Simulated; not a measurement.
**C4H13SSn: geometry relaxation (part 1 of 3)**

The run: geometry relaxation of C4H13SSn, multiplicity 2. Method and program: UKS PBE0-D4/def2-SVP.

The input holds or restrains some coordinates. Figures and captions count atoms from 1; the log counts them from 0 in places.

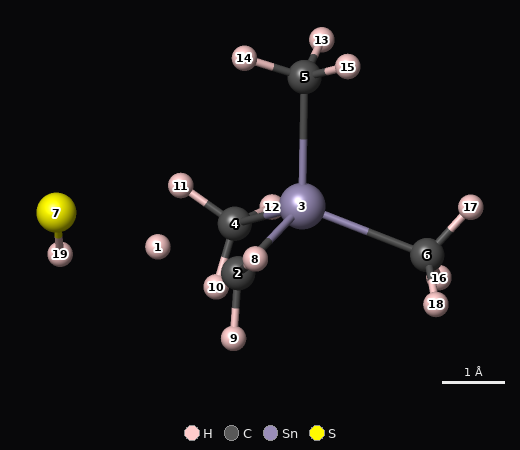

The starting structure (ball-and-stick view, seen at a tilt; atoms are numbered from 1 in the order of the input). Sticks mark near contacts. Bond lengths as drawn: C–H 1.08 Å, C–Sn 2.18 to 2.21 Å and H–S 1.33 Å.

## The input
```yaml
crystal:
  periodic: [false, false, false]
  atoms:
    - {symbol: H, position_ang: [-1.947100, 0.074400, 1.453100]}
    - {symbol: C, position_ang: [-0.908700, -0.844700, 1.444000]}
    - {symbol: Sn, position_ang: [0.449000, -0.127500, -0.099700]}
    - {symbol: C, position_ang: [-0.727500, 0.185900, -1.922300]}
    - {symbol: C, position_ang: [1.334600, 1.754400, 0.574600]}
    - {symbol: C, position_ang: [2.009800, -1.655200, -0.404500]}
    - {symbol: S, position_ang: [-3.262800, 1.269900, 1.215500]}
    - {symbol: H, position_ang: [-0.529500, -0.819300, 2.455200]}
    - {symbol: H, position_ang: [-1.404200, -1.782800, 1.241900]}
    - {symbol: H, position_ang: [-1.419400, -0.633800, -2.081500]}
    - {symbol: H, position_ang: [-1.293300, 1.106900, -1.835000]}
    - {symbol: H, position_ang: [-0.079000, 0.262700, -2.787200]}
    - {symbol: H, position_ang: [1.813700, 2.267900, -0.251400]}
    - {symbol: H, position_ang: [0.561100, 2.396200, 0.980900]}
    - {symbol: H, position_ang: [2.074100, 1.571800, 1.346000]}
    - {symbol: H, position_ang: [2.014000, -1.992500, -1.433400]}
    - {symbol: H, position_ang: [2.981100, -1.234500, -0.173200]}
    - {symbol: H, position_ang: [1.839300, -2.508200, 0.240500]}
    - {symbol: H, position_ang: [-3.505300, 0.708500, 0.036700]}
basis:
  gaussian: {orbitals: def2-SVP}
magnetization: {spin_polarized: true, initial_magnetization: 1}
hamiltonian: {xc: pbe0, dispersion: d4}
relax: {f_tol: 0.04, max_steps: 150, escape_saddle: false, constraints: [{distance: [0, 6]}, {distance: [0, 1]}]}
```

Machine: 4 CPU threads, shared host.

Launched with:
```bash
dft run in.yaml --threads 4 --pin off --events-out ev --progress --plain --max-ram 66560MiB --backend cuda --devices 0, --max-vram 37GiB
```

## What the program printed
```
Functional definition: PBE0
  name "PBE0"
  cite "Adamo & Barone, J. Chem. Phys. 110, 6158 (1999) doi:10.1063/1.478522"
  cite "Perdew, Burke & Ernzerhof, Phys. Rev. Lett. 77, 3865 (1996) doi:10.1103/PhysRevLett.77.3865"
  parent pbe
  parameter a = 0.25
  parameter kappa = 0.804
  parameter beta = 0.06672455060314922
  exchange = (1 - a)*pbe_x(kappa = kappa, mu = beta*pi^2/3) + a*exact_x
  correlation = pbe_c(beta = beta)
1916 factors; integrals over basis functions are off by at most 3.3e-4 eV
mean field evaluation 1: about -20991.6448 eV, gradient 5.7e1 eV
mean field evaluation 2: about -20977.5999 eV, gradient 7.0e1 eV
mean field evaluation 4: about -21008.3069 eV, gradient 4.0e0 eV
mean field evaluation 8: about -21008.7655 eV, gradient 2.4e0 eV
mean field evaluation 16: about -21009.2586 eV, gradient 6.5e-2 eV
mean field -21009.25867276 eV, -772.0760156368 hartree, gradient 1.9e-5 eV, S^2 0.760996; 2 other end points of the search recorded, 0 dependent functions left out
the calculation of the forces begins
reference -21009.25870902 eV, -772.0760169694 hartree; 38, 37 occupied and 127, 128 virtual orbitals, 1916 factors
relax step   1: F+E_penalty+E_count = -21009.63478311 eV  Δ(F+E_penalty+E_count) = +0.000e0 eV  max|allowed force component| = 7.584e-1 eV/Å  Δτ_max = 0.0000 Å  (67 SCF iters, accepted)
  distance H 0 - S 6 held at 1.793527 Å   reaction = +5.0639e-1 eV/Å
  distance H 0 - C 1 held at 1.386760 Å   reaction = +2.3923e0 eV/Å
these checks for a lower state are left out or cut short: starts, cluster_reference, orbital_swaps, neighbouring_geometries, increment
1916 factors; integrals over basis functions are off by at most 3.6e-4 eV
mean field -21009.34404515 eV, -772.0791530144 hartree, gradient 1.1e-5 eV, S^2 0.761244; 0 other end points of the search recorded, 0 dependent functions left out
[... from here on the field's lines of each further geometry are left out, up to the last ...]
relax step   2: F+E_penalty+E_count = -21009.73141291 eV  Δ(F+E_penalty+E_count) = -9.663e-2 eV  max|allowed force component| = 1.307e-1 eV/Å  Δτ_max = 0.1365 Å  (39 SCF iters, accepted)
relax step   3: F+E_penalty+E_count = -21009.74479917 eV  Δ(F+E_penalty+E_count) = -1.339e-2 eV  max|allowed force component| = 8.298e-2 eV/Å  Δτ_max = 0.0756 Å  (40 SCF iters, accepted)
relax step   4: F+E_penalty+E_count = -21009.74740289 eV  Δ(F+E_penalty+E_count) = -2.604e-3 eV  max|allowed force component| = 1.385e-1 eV/Å  Δτ_max = 0.0837 Å  (37 SCF iters, accepted)
relax step   5: F+E_penalty+E_count = -21009.75013239 eV  Δ(F+E_penalty+E_count) = -2.730e-3 eV  max|allowed force component| = 7.848e-2 eV/Å  Δτ_max = 0.0413 Å  (38 SCF iters, accepted)
relax step   6: F+E_penalty+E_count = -21009.75208656 eV  Δ(F+E_penalty+E_count) = -1.954e-3 eV  max|allowed force component| = 7.211e-2 eV/Å  Δτ_max = 0.0606 Å  (34 SCF iters, accepted)
relax step   7: F+E_penalty+E_count = -21009.75350291 eV  Δ(F+E_penalty+E_count) = -1.416e-3 eV  max|allowed force component| = 8.696e-2 eV/Å  Δτ_max = 0.0816 Å  (34 SCF iters, accepted)
relax step   8: F+E_penalty+E_count = -21009.75427732 eV  Δ(F+E_penalty+E_count) = -7.744e-4 eV  max|allowed force component| = 7.961e-2 eV/Å  Δτ_max = 0.0506 Å  (36 SCF iters, accepted)
relax step   9: F+E_penalty+E_count = -21009.75509052 eV  Δ(F+E_penalty+E_count) = -8.132e-4 eV  max|allowed force component| = 1.327e-1 eV/Å  Δτ_max = 0.0751 Å  (36 SCF iters, accepted)
relax step  10: F+E_penalty+E_count = -21009.75649176 eV  Δ(F+E_penalty+E_count) = -1.401e-3 eV  max|allowed force component| = 1.293e-1 eV/Å  Δτ_max = 0.0589 Å  (36 SCF iters, accepted)
relax step  11: F+E_penalty+E_count = -21009.75599838 eV  Δ(F+E_penalty+E_count) = +4.934e-4 eV  max|allowed force component| = 3.000e-1 eV/Å  Δτ_max = 0.1275 Å  (35 SCF iters, rejected (line search))
relax step  12: F+E_penalty+E_count = -21009.75822977 eV  Δ(F+E_penalty+E_count) = -1.738e-3 eV  max|allowed force component| = 7.298e-2 eV/Å  Δτ_max = 0.0638 Å  (37 SCF iters, accepted)
relax step  13: F+E_penalty+E_count = -21009.76006234 eV  Δ(F+E_penalty+E_count) = -1.833e-3 eV  max|allowed force component| = 1.238e-1 eV/Å  Δτ_max = 0.1000 Å  (38 SCF iters, accepted)
relax step  14: F+E_penalty+E_count = -21009.75423301 eV  Δ(F+E_penalty+E_count) = +5.829e-3 eV  max|allowed force component| = 4.581e-1 eV/Å  Δτ_max = 0.1465 Å  (35 SCF iters, rejected (line search))
relax step  15: F+E_penalty+E_count = -21009.76328878 eV  Δ(F+E_penalty+E_count) = -3.226e-3 eV  max|allowed force component| = 7.638e-2 eV/Å  Δτ_max = 0.0732 Å  (39 SCF iters, accepted)
relax step  16: F+E_penalty+E_count = -21009.76543051 eV  Δ(F+E_penalty+E_count) = -2.142e-3 eV  max|allowed force component| = 1.238e-1 eV/Å  Δτ_max = 0.0731 Å  (37 SCF iters, accepted)
relax step  17: F+E_penalty+E_count = -21009.76663664 eV  Δ(F+E_penalty+E_count) = -1.206e-3 eV  max|allowed force component| = 1.995e-1 eV/Å  Δτ_max = 0.0840 Å  (35 SCF iters, accepted)
relax step  18: F+E_penalty+E_count = -21009.76947896 eV  Δ(F+E_penalty+E_count) = -2.842e-3 eV  max|allowed force component| = 1.249e-1 eV/Å  Δτ_max = 0.0637 Å  (35 SCF iters, accepted)
relax step  19: F+E_penalty+E_count = -21009.77094910 eV  Δ(F+E_penalty+E_count) = -1.470e-3 eV  max|allowed force component| = 9.064e-2 eV/Å  Δτ_max = 0.0949 Å  (37 SCF iters, accepted)
relax step  20: F+E_penalty+E_count = -21009.75834333 eV  Δ(F+E_penalty+E_count) = +1.261e-2 eV  max|allowed force component| = 3.010e-1 eV/Å  Δτ_max = 0.0634 Å  (39 SCF iters, rejected (line search))
relax step  21: F+E_penalty+E_count = -21009.77278984 eV  Δ(F+E_penalty+E_count) = -1.841e-3 eV  max|allowed force component| = 7.977e-3 eV/Å  Δτ_max = 0.0309 Å  (37 SCF iters, accepted)
relax step  22: F+E_penalty+E_count = -21009.77246625 eV  Δ(F+E_penalty+E_count) = +3.236e-4 eV  max|allowed force component| = 1.465e-1 eV/Å  Δτ_max = 0.0980 Å  (35 SCF iters, rejected (line search))
relax step  23: F+E_penalty+E_count = -21009.77343236 eV  Δ(F+E_penalty+E_count) = -6.425e-4 eV  max|allowed force component| = 1.838e-2 eV/Å  Δτ_max = 0.0479 Å  (35 SCF iters, accepted)
relax step  24: F+E_penalty+E_count = -21009.77373332 eV  Δ(F+E_penalty+E_count) = -3.010e-4 eV  max|allowed force component| = 5.632e-2 eV/Å  Δτ_max = 0.0497 Å  (33 SCF iters, accepted)
the calculation of the forces begins
reference -21009.38663448 eV, -772.0807181433 hartree; 38, 37 occupied and 127, 128 virtual orbitals, 1916 factors
relax step  25: F+E_penalty+E_count = -21009.77397708 eV  Δ(F+E_penalty+E_count) = -2.438e-4 eV  max|allowed force component| = 3.352e-2 eV/Å  Δτ_max = 0.0182 Å  (29 SCF iters, accepted)
  distance H 0 - S 6 held at 1.793527 Å   reaction = +4.8779e-1 eV/Å
  distance H 0 - C 1 held at 1.386760 Å   reaction = +2.2147e0 eV/Å
1916 factors; integrals over basis functions are off by at most 4.8e-4 eV
mean field evaluation 192: about -21009.3547 eV, gradient 8.6e-2 eV
```

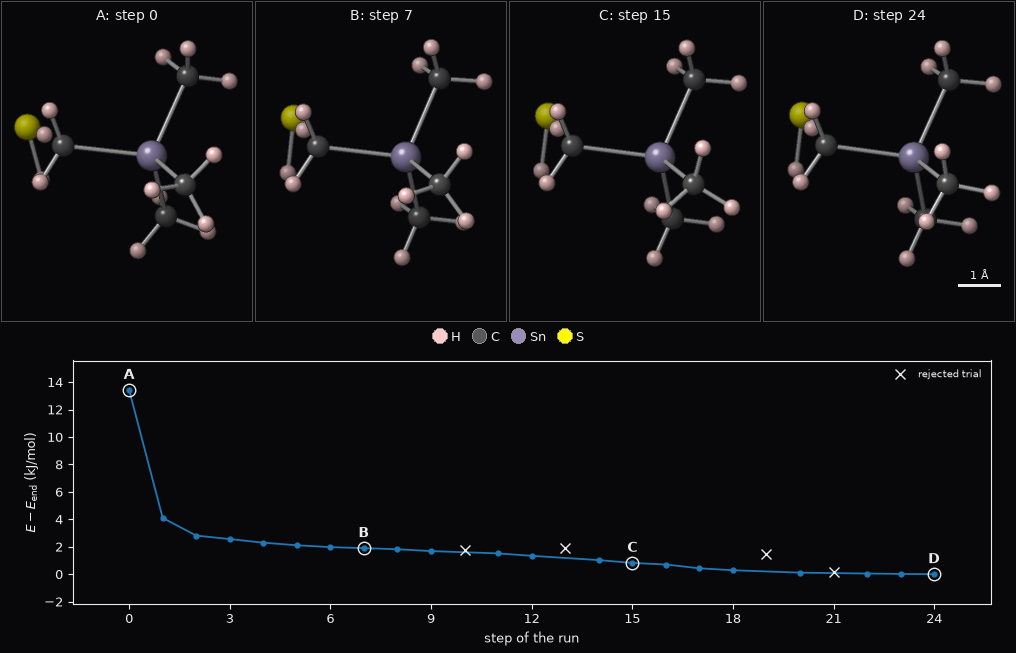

Frames of the restrained relaxation (ball-and-stick view, seen at a tilt) above the curves, on which the letters mark them (the first geometry is step 0 here and step 1 in the log).

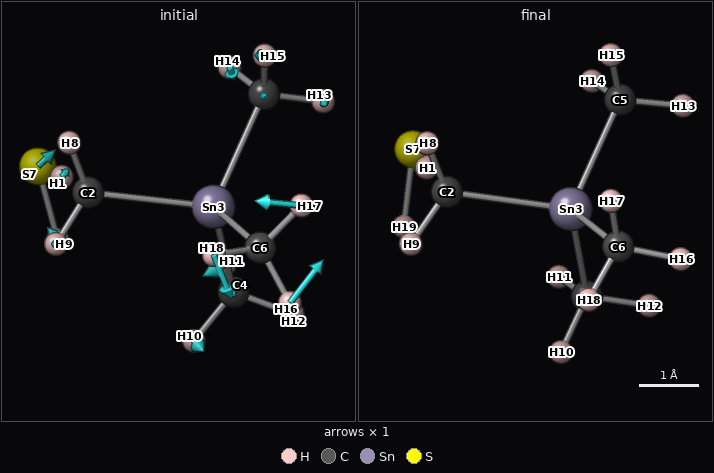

Before (left) and after (right) the restrained relaxation, at one scale (ball-and-stick view, seen at a tilt). The teal arrows give the displacements, at true length. The largest move after the best rigid fit is that of H16, 0.95 Å. By element the largest moves are H 0.95 Å, S 0.43 Å, C 0.13 Å, Sn 0.04 Å. Among the contacts that change: Sn3–C6 2.205 → 2.158 Å, Sn3–C4 2.192 → 2.150 Å, S7–H19 1.328 → 1.352 Å, C2–Sn3 2.177 → 2.157 Å. The energy falls by 13.4 kJ/mol in 24 geometry steps. The largest force component goes from 0.76 to 0.034 eV/Å. The line search rejected the trial steps at points 10, 13, 19, 21 (counted from 0) and went back. (Atoms are counted from 1 in the order of the input.)

```
mean field -21009.38659852 eV, -772.0807168219 hartree, gradient 2.4e-5 eV, S^2 0.761199; 3 other end points of the search recorded, 0 dependent functions left out
the calculation of the forces begins
reference -21009.38663448 eV, -772.0807181433 hartree; 38, 37 occupied and 127, 128 virtual orbitals, 1916 factors
Total energy: -21009.77401303 eV, -772.0949540426 hartree
Atom 0 at    -1.781863     0.207765     1.502020 Å, force     1.149162    -1.293824    -0.156412 eV/Å
Atom 1 at    -0.866074    -0.832141     1.446965 Å, force    -1.462330     1.660637     0.087199 eV/Å
Atom 2 at     0.446598    -0.159033    -0.127219 Å, force     0.001472    -0.000698     0.001960 eV/Å
Atom 3 at    -0.748637     0.042848    -1.903339 Å, force    -0.000420    -0.000836    -0.000253 eV/Å
Atom 4 at     1.252506     1.739226     0.474711 Å, force    -0.000769     0.001405    -0.000547 eV/Å
Atom 5 at     2.010500    -1.619500    -0.408981 Å, force     0.022740    -0.020764    -0.003510 eV/Å
Atom 6 at    -2.936449     1.556170     1.246139 Å, force     0.314342    -0.367155     0.068932 eV/Å
Atom 7 at    -0.464421    -0.853562     2.470059 Å, force     0.000876     0.000013    -0.000630 eV/Å
Atom 8 at    -1.486196    -1.716842     1.244480 Å, force    -0.000087    -0.000466    -0.000071 eV/Å
Atom 9 at    -1.169221    -0.928329    -2.202187 Å, force    -0.000364     0.000326    -0.000531 eV/Å
Atom 10 at    -1.570990     0.744070    -1.700599 Å, force     0.000115    -0.000407     0.000443 eV/Å
Atom 11 at    -0.145273     0.435175    -2.734649 Å, force     0.000155    -0.000562     0.000185 eV/Å
Atom 12 at     1.892063     2.157153    -0.316053 Å, force     0.000093     0.000408     0.000313 eV/Å
Atom 13 at     0.422917     2.434828     0.666857 Å, force     0.000069     0.000275    -0.000376 eV/Å
Atom 14 at     1.849965     1.633566     1.391755 Å, force     0.000168    -0.000881    -0.000832 eV/Å
Atom 15 at     2.653785    -1.323221    -1.252035 Å, force    -0.020934    -0.011648     0.031511 eV/Å
Atom 16 at     2.630203    -1.696101     0.497390 Å, force    -0.021915    -0.000086    -0.032718 eV/Å
Atom 17 at     1.577217    -2.607607    -0.626376 Å, force     0.017868     0.033517     0.005348 eV/Å
Atom 18 at    -3.566730     0.785635     0.331261 Å, force    -0.000241     0.000746    -0.000008 eV/Å
Dipole moment:     0.206984    -0.313961    -0.170811 e Å
```

## Trajectory as extended XYZ (Å, eV, eV/Å), 25 frames, from step=1 to step=25
```
19
Properties=species:S:1:pos:R:3:forces:R:3 step=1 energy=-21009.63478
H    -1.9471    0.0744    1.4531    1.4183  -1.1754  -0.0759
C    -0.9087   -0.8447    1.4440   -1.4270   2.0784  -0.6785
Sn    0.4490   -0.1275   -0.0997    0.0682   0.0413  -0.1339
C    -0.7275    0.1859   -1.9223    0.4833  -0.0976   0.7521
C     1.3346    1.7544    0.5746   -0.3711  -0.7584  -0.2520
C     2.0098   -1.6552   -0.4045   -0.6638   0.6872   0.1278
S    -3.2628    1.2699    1.2155    0.4986  -0.0082   0.6533
H    -0.5295   -0.8193    2.4552    0.2061   0.0818   0.6597
H    -1.4042   -1.7828    1.2419   -0.3325  -0.6000  -0.1651
H    -1.4194   -0.6338   -2.0815   -0.3143  -0.4528  -0.0255
H    -1.2933    1.1069   -1.8350   -0.2797   0.4555   0.1211
H    -0.0790    0.2627   -2.7872    0.3902   0.0214  -0.4175
H     1.8137    2.2679   -0.2514    0.2299   0.2083  -0.4505
H     0.5611    2.3962    0.9809   -0.4477   0.2849   0.1756
H     2.0741    1.5718    1.3460    0.3718  -0.1536   0.3837
H     2.0140   -1.9925   -1.4334   -0.0493  -0.1488  -0.5767
H     2.9811   -1.2345   -0.1732    0.4915   0.2646   0.1358
H     1.8393   -2.5082    0.2405   -0.1491  -0.4300   0.3679
H    -3.5053    0.7085    0.0367   -0.1234  -0.2986  -0.6016
19
Properties=species:S:1:pos:R:3:forces:R:3 step=2 energy=-21009.73141
H    -1.8753    0.1092    1.4141    1.2496  -1.1927  -0.0238
C    -0.8691   -0.8450    1.4290   -1.7127   1.6367  -0.0600
Sn    0.4514   -0.1250   -0.1026    0.0188   0.0054   0.0610
C    -0.6989    0.1801   -1.8783   -0.1089   0.0272  -0.0165
C     1.3061    1.7153    0.5643   -0.0321  -0.0087   0.0225
C     1.9643   -1.6160   -0.4139   -0.0259   0.0166  -0.0028
S    -3.1583    1.3358    1.1574    0.3549  -0.3927  -0.0286
H    -0.5168   -0.8002    2.4654    0.0535  -0.0061   0.1161
H    -1.3965   -1.7833    1.2270   -0.0759  -0.1208  -0.0079
H    -1.3260   -0.7041   -2.0657   -0.0144   0.0382  -0.0758
H    -1.3436    1.0613   -1.7405   -0.0094  -0.0566  -0.0459
H    -0.0376    0.3438   -2.7409   -0.0276  -0.0022  -0.0249
H     1.8323    2.2023   -0.2659    0.0570   0.0802  -0.0246
H     0.5029    2.3730    0.9199   -0.0153   0.0839   0.0216
H     2.0140    1.5294    1.3816    0.0572   0.0404   0.0586
H     1.9533   -1.9429   -1.4594    0.0457  -0.0769  -0.1123
H     2.9502   -1.2027   -0.1740    0.1307   0.0009   0.0163
H     1.7663   -2.4760    0.2350    0.0391  -0.1297   0.0428
H    -3.5186    0.6450    0.0477    0.0156   0.0570   0.0842
```

Cost: the PBE0-D4/def2-SVP run behind this (19 atoms in its input) needed 54 s of wall time on one NVIDIA H100 GPU, with 4 threads of AMD EPYC 7R13. The machine and GPU were shared, and the program was a development build.
